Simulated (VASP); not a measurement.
# LuH₂: zone-centre modes as displacements

LuH₂ (space group Fm3̄m, No. 225), a = 4.957 Å. The arrows show how the atoms move in one of the vibrations at the zone centre; half a period later all arrows turn round. Modes computed with PBEsol in VASP, at the computed lattice constants.

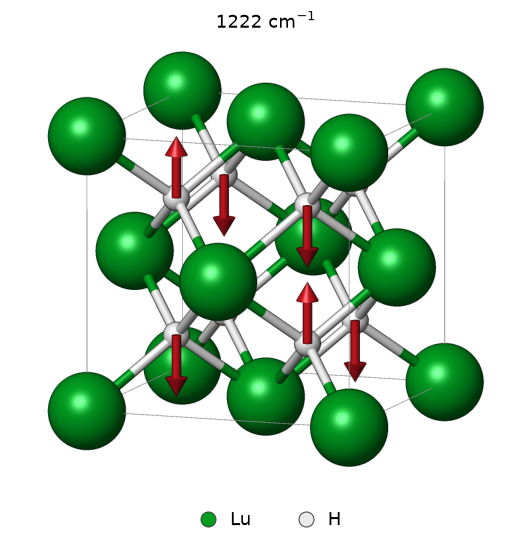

The mode at 1222 cm⁻¹ is threefold, so the motion can also point elsewhere; in it only H atoms move.

Run time: 30 s on 2 MPI ranks of Intel Xeon 6975P-C (Granite Rapids), shared host (VASP, DFPT phonons, PBEsol, LuH2, 3 atoms, k-mesh 12×12×12, cutoff 450 eV).
